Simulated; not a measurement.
## Run report: V$_{2}$Si, band-structure calculation

- system: V$_{2}$Si (Fm-3m, 3 atoms in the cell)
- method: DFT PBE, scalar-relativistic, plane waves, PAW, no spin polarisation

The structure was made by a generator, so it may or may not be a known phase. Figures and captions count atoms from 1; the log counts them from 0 in places.

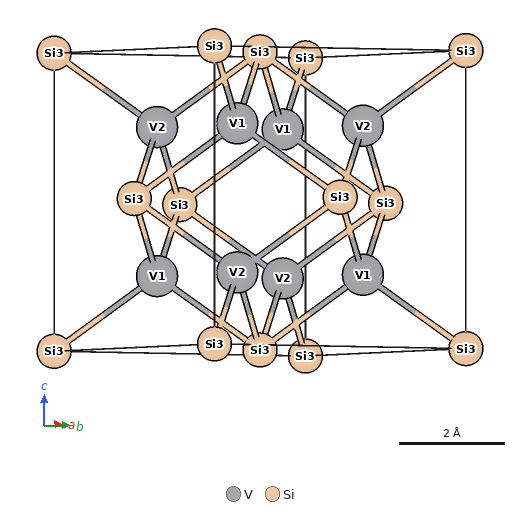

Fig. 1: The structure (ball-and-stick view of the cell 4 times as large as that of the calculation, set on its symmetry axes, seen at an oblique angle; atoms are numbered from 1 in the order of the input). An atom can appear more than once, as a periodic image.

**Input file**
```yaml
crystal:
  lattice:
    - [0.0, 2.8421550113, 2.8421550113]
    - [2.8421550113, 0.0, 2.8421550113]
    - [2.8421550113, 2.8421550113, 0.0]
  atoms:
    - { symbol: V, position: [0.25, 0.25, 0.25] }
    - { symbol: V, position: [0.75, 0.75, 0.75] }
    - { symbol: Si, position: [0.0, 0.0, 0.0] }
basis:
  ecutwfc: 420
kpoints:
  mp_grid: { grid: [14, 14, 14] }
  band_path:
    path:
      - [[0.0, 0.0, 0.0], [0.5, 0.0, 0.5], [0.625, 0.25, 0.625]]
      - [[0.375, 0.375, 0.75], [0.0, 0.0, 0.0], [0.5, 0.5, 0.5], [0.5, 0.25, 0.75], [0.5, 0.0, 0.5]]
    npoints: 14
hamiltonian:
  xc: pbe
scf:
  occupations: { method: gaussian, width: 0.1 }
  n_extra_bands: 7
output:
  forces: true
  stress: true
  eigenvalues: true
  populations: true
  dos: { projected: true, de: 0.02, nscf_kmesh: { grid: [17, 17, 17] } }
  bader: true
  write_density: true
  write_potential: true
  elf: true
  volumetric_format: npy
checkpoint:
  read: start.run
  write: ck
  compress: false
  write_wavefunctions: false
  write_every: 100000
```

Launched with:
```bash
dft run input.yaml --threads 1 --pin off --max-ram 2560MiB --backend cpu --events-out ev --progress --plain --runs-dir out
```

**Output**
```
Warning: checkpoint.read: spin treatment differs: saved collinear, current unpolarized; the saved charge density seeds this run and the saved magnetisation is not carried: this deck is unpolarised; the saved density holds an absolute magnetisation of 3.6e-6 μB; saved orbitals and DFT+U occupations are not carried; the saved PAW projector densities are carried summed over spin
scf.n_extra_bands = 7 over 15 filled bands (N_el = 30.0): the run solves 22 bands
Engine: dft, x86_64-unknown-linux-gnu
Pseudopotentials: kind: paw
Pseudopotential: V, paw, valence charge 13, recommended cutoff 420 eV (normal), V.paw
Pseudopotential: Si, paw, valence charge 4, recommended cutoff 420 eV (normal), Si.paw
Functional definition: PBE
  parameter kappa = 0.804
  parameter beta = 0.06672455060314922
  exchange = pbe_x(kappa = kappa, mu = beta*pi^2/3)
  correlation = pbe_c(beta = beta)
Crystal: 3 atoms, lattice volume = 45.917 Å³
Basis set: ecut = 420 eV, 893 PW (Γ), exchange–correlation on 54×54×54 points (8 copies of the dense FFT grid, shifted against one another)
Bands: 22, of which v1, the nominal top of the filled ones, is band 15 counted from 1 (14 counted from 0)
Symmetry: 48 space group operations
Space group: Fm-3m (ITA 225), of the structure as read, at distance tolerance 3.6e-5 Å
k-points: 104 of 2744
Non-local potential: V, projectors of the file, l = 0: 3, l = 1: 2, l = 2: 3, l = 3: 1
Non-local potential: Si, projectors of the file, l = 0: 2, l = 1: 2, l = 2: 2
PAW form: soft (Blöchl's): semilocal exchange-correlation on the pseudo side does not see the compensation charge
PAW one-centre angular grid: V, 590 points (default); XC on 64 Gauss nodes
PAW one-centre angular grid: Si, 110 points (default); XC on 64 Gauss nodes
Initial density: read from a saved state, or passed on in memory by an earlier SCF of this step, an earlier step, the calling program or the single point that the run made first
Initial wavefunctions: pseudopotential atomic-orbital guess
Functional: x = pbe(κ = 0.804, μ = 0.2195149727645171), c = pbe(β = 0.06672455060314922)
iter 1 solved again at ethr=4.84e-8 eV; its pass at ethr=3.10e-3 eV (dr2=1.45e-5 eV) is discarded
SCF iter   1: F=—  HF=-6460.508395 eV  |F-HF|=—  |Δ(HF+E_count)|=         —  Δρ=1.28e-6  dr2=1.04e-9  ethr=4.84e-8  ⟨swp⟩=3.1  Hψ=15475  notcnv=0
eigensolver tolerance schedule: the retry pair's looser diagonalisation over-reported the residual by 13996.75 of it (diagonalisation noise at 0.28 of the residual, at the tolerance the schedule requests for it); recorded, not acted on — ethr = c·dr2/N_el stays at c = 1.0e-1
preconditioner: auto → Kerker (q_TF=auto, 2.541 Å⁻¹)  [metal: Δε(μ)=0.016 eV  Ē_g=4.849 eV  σ=0.100 eV  W_gap=0.09  n_scr=14 (ndim 8)  ℏωp=20.5 eV  f_vac=0.000  D(μ)=3.40/eV (n_scr^D=26)]
iter 2 did not close the SCF: its close was put off for the readings that it lacked (scf_convergence_deferred on its scf_iter line)
SCF iter   2: F=-6460.508397 eV  HF=-6460.508397 eV  |F-HF|=6.55e-11  |Δ(HF+E_count)|=   1.53e-6  Δρ=4.40e-7  dr2=8.53e-11  ethr=3.46e-12  ⟨swp⟩=3.4  Hψ=4908  notcnv=0
iter 3 did not close the SCF: its close was put off for the readings that it lacked (scf_convergence_deferred on its scf_iter line)
SCF iter   3: F=-6460.508397 eV  HF=-6460.508397 eV  |F-HF|=2.18e-11  |Δ(HF+E_count)|=  8.19e-12  Δρ=2.66e-7  dr2=3.28e-11  ethr=1.00e-12  ⟨swp⟩=1.0  Hψ=2288  notcnv=0
iter 4 did not close the SCF: its close was put off for the readings that it lacked (scf_convergence_deferred on its scf_iter line)
SCF iter   4: F=-6460.508397 eV  HF=-6460.508397 eV  |F-HF|=5.46e-12  |Δ(HF+E_count)|=  2.73e-12  Δρ=1.26e-7  dr2=8.62e-12  ethr=1.00e-12  ⟨swp⟩=1.0  Hψ=2288  notcnv=0
iter 5 did not close the SCF: its close was put off for the readings that it lacked (scf_convergence_deferred on its scf_iter line)
SCF iter   5: F=-6460.508397 eV  HF=-6460.508397 eV  |F-HF|=3.64e-12  |Δ(HF+E_count)|=  9.09e-13  Δρ=6.03e-8  dr2=2.30e-12  ethr=1.00e-12  ⟨swp⟩=1.0  Hψ=2288  notcnv=0
SCF iter   6: F=-6460.508397 eV  HF=-6460.508397 eV  |F-HF|=1.82e-12  |Δ(HF+E_count)|=  9.09e-13  Δρ=3.31e-8  dr2=6.90e-13  ethr=1.00e-12  ⟨swp⟩=3.7  Hψ=7022  notcnv=0
SCF 1 converged in 6 iterations: F = -6460.508397 eV  dr2 = 6.90e-13
  greatest PAW one-centre occupation: 1.000 electrons in one spin orbital (limit 2), on the V atom at site 1 (counted from 0), in its partial waves of l = 0
NSCF: frozen V_eff on 86 k-points
NSCF: frozen V_eff on 165 k-points
SCF converged after 6 iterations
Free energy (F): -6460.508397 eV
Harris-Foulkes:  -6460.508397 eV  (|F-HF|=1.82e-12)
Internal energy: -6460.491389 eV  (E = F + TS)
E sigma→0 (E₀):  -6460.499893 eV
Entropy (-TS):   -0.017007 eV (-5.669 meV/atom)
Fermi energy:    12.769467 eV
--- Per-component energies (eV) ---
  E_band       = -374.168629
  E_kinetic    = 713.514559
  E_local      = -2395.764791  (includes V_loc(G=0)·N_el)
  E_nonlocal   = -63.358537
  E_hartree    = 1073.980087
  E_xc         = -316.319786
  E_vxc        = -377.714685  (∫ρ·V_xc dr)
  E_paw        = -2738.972057  (= ΣΔE_a)
  E_vpaw       = -398.805882  (= ΣTr[D̂ρ^β])
  E_aug_tail   = 0.000508  (compensation charges beyond the density's cutoff)
  E_ewald      = -2733.571373
  E_smearing   = -0.017007  (= −TS)
  E_closure    = -0.000000  (closes the sum)
  Σ components = -6460.508397   (vs F -6460.508397, Δ=0.00e0)
--- Forces (eV/Å), atoms counted from 1 ---
  atom   1  V     -0.00000000     0.00000000    -0.00000000
  atom   2  V      0.00000000     0.00000000    -0.00000000
  atom   3  Si    -0.00000000     0.00000000     0.00000000
  max |Σ_I F_I| component: 2.31e-18 eV/Å
--- Stress (GPa, compression-positive) ---
        0.011240       0.000000      -0.000000
       -0.000000       0.011240       0.000000
       -0.000000       0.000000       0.011240
  P = ⅓ Tr σ = 0.0112 GPa (0.112 kbar)
--- Band table (eV; the first three rows and the last of 104) ---
  k-point 0: bands = ["-51.5205", "-51.4308", "-25.4386", "-25.4386", "-25.4386", "-25.2270", "-25.2270", "-25.2270", "2.7591", "9.3296", "9.3296", "9.3296", "10.7676", "10.7676", "14.2399", "14.2399", "14.2399", "15.3124", "15.3124", "17.0535", "18.2902", "18.2902"]
  k-point 1: bands = ["-51.5194", "-51.4319", "-25.4366", "-25.4361", "-25.4361", "-25.2304", "-25.2298", "-25.2298", "2.8217", "9.2734", "9.3627", "9.3627", "10.8008", "10.8008", "14.1742", "14.1935", "14.1935", "15.1776", "15.1776", "17.1398", "17.6614", "18.2366"]
  k-point 2: bands = ["-51.5160", "-51.4352", "-25.4305", "-25.4287", "-25.4287", "-25.2405", "-25.2381", "-25.2381", "3.0046", "9.1179", "9.4582", "9.4582", "10.9009", "10.9009", "13.9892", "14.0517", "14.0517", "14.8447", "14.8447", "16.5213", "17.6351", "18.1561"]
  k-point 103: bands = ["-51.4781", "-51.4715", "-25.5000", "-25.4886", "-25.3692", "-25.3086", "-25.1925", "-25.1863", "5.0205", "8.6263", "9.2196", "10.4844", "10.9897", "11.8298", "11.8980", "13.0915", "13.1753", "13.5281", "13.6167", "14.0440", "15.6947", "15.7744"]
--- Löwdin populations: 3 sites ---
  site symbol       q [e]
     0      V     12.5006
     1      V     12.5006
     2     Si      4.6878
  spilling = 0.010363 (of n_electrons = 30.000000)
--- Bader charges: 3 sites ---
  site symbol  charge [e]  shift [e]
     0      V      0.7320     0.0012
     1      V      0.7320     0.0012
     2     Si     -1.4641     0.0023
  estimated error of the sums over rays = 3.8e-4 e
```

**File bader_charges.tsv**
```
# site	symbol	x_ang	y_ang	z_ang	partial_charge_e	electrons	volume_ang3	relative_density_drop	shared_charge_e	partial_wave_shift_e
# quadrature_error_electrons = 3.8e-4
0	V	1.4211	1.4211	1.4211	0.73204	22.26796	12.79	-	0.73204	0.00117
1	V	4.2632	4.2632	4.2632	0.73204	22.26796	12.79	-	0.73204	0.00117
2	Si	0.0000	0.0000	0.0000	-1.46408	15.46408	20.34	-	-1.46408	0.00233
```

**File populations.tsv**
```
# site	symbol	l	j	q
# orbitals = lowdin
# n_electrons = 30.000000
# spilling = 0.010363
0	V	0_3S	-	1.980695
0	V	0_4S	-	0.501604
0	V	1_3P	-	5.984843
0	V	2_3D	-	4.033505
1	V	0_3S	-	1.980695
1	V	0_4S	-	0.501604
1	V	1_3P	-	5.984843
1	V	2_3D	-	4.033505
2	Si	0_3S	-	1.322385
2	Si	1_3P	-	3.365420
```

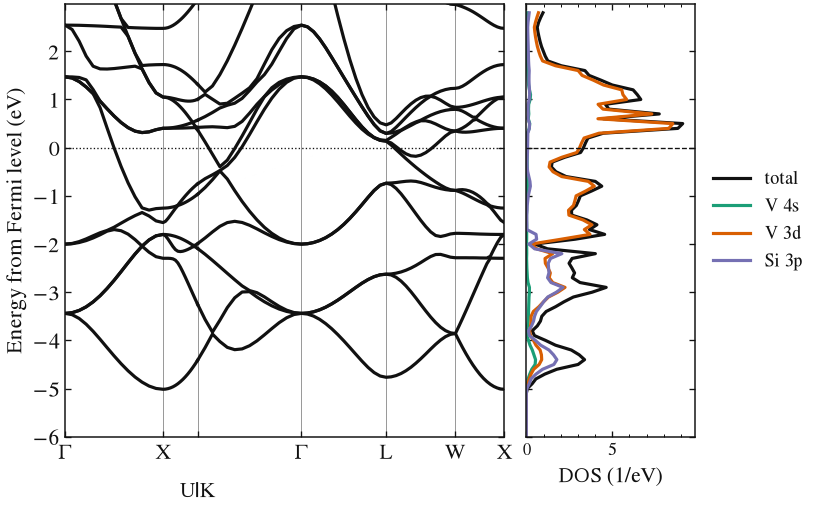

Fig. 2: Band structure along Γ–X–U|K–Γ–L–W–X and density of states (projected on Löwdin-orthogonalised atomic shells), with energies from the Fermi level. Bands cross the Fermi level: a metal at this level of theory.

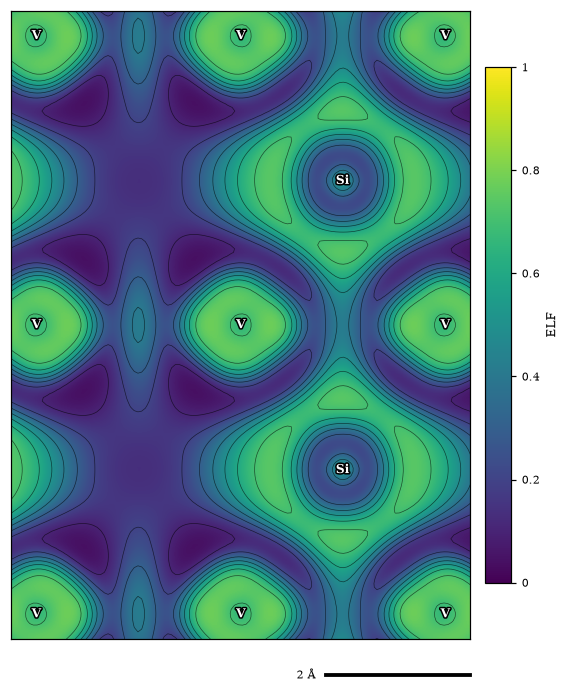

Fig. 3: Electron localisation function on the (011) plane of the conventional cell. The section cuts through V and Si sites. V–Si (2.46 Å): the ELF is about 0.40 at the midpoint. The strong features right at V lie inside the PAW spheres (semicore, d or f shells) and say nothing about bonding. In a PAW calculation such maps are meaningful between the atoms, not at the nuclei.

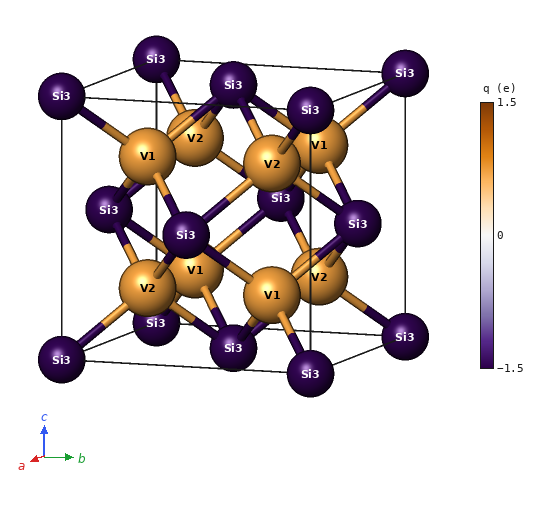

Fig. 4: Bader charges, as the colour of each atom (ball-and-stick view of the cell 4 times as large as that of the calculation, set on its symmetry axes, seen slightly off an axis; atoms are numbered from 1 in the order of the input). By element: V +0.73 and Si −1.46 e.

**Key numbers**

| quantity | value |
| --- | --- |
| outcome | converged |
| space group (tolerance 0.01 Å) | Fm-3m (225) |
| electrons treated | 30 |
| free energy | −6460.5084 eV |
| Fermi energy | 12.769 eV |
| gap on the k-point mesh | none (metallic) |
| pressure | 0.01 GPa |
| largest force (length of the vector) | under 0.001 eV/Å |
| hardware | 1 thread of INTEL XEON PLATINUM @ 2.30GHz (Emerald Rapids), 24 GiB of memory available, shared host |
| wall time | 26 s |
| peak memory | 0.44 GiB |

**Remarks**

The run has no spin polarisation, so a magnetic state may lie lower.
